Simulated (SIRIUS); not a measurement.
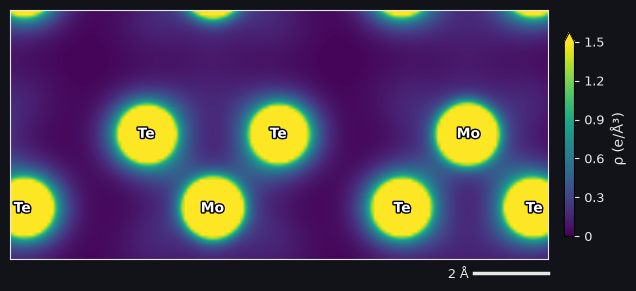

*Te$_{2}$Mo. Total electron density on the (110) plane of the conventional cell.*

Space group P6₃/mmc.

All numbers below come from Kohn-Sham DFT of a periodic cell, PBE, all-electron FP-LAPW (SIRIUS).

> What does the map show?

- The section cuts through Te and Mo sites.
- Te–Mo (2.72 Å): ρ is about 0.46 e/Å³ halfway.
- Between the atoms the lowest density in this plane is 0.02 e/Å³.

Time and hardware: the PBE single point behind this (6 atoms in its input) took 6.7 min (wall time) on 2 threads of Arm Neoverse V2. The host was shared, so the time is rough.
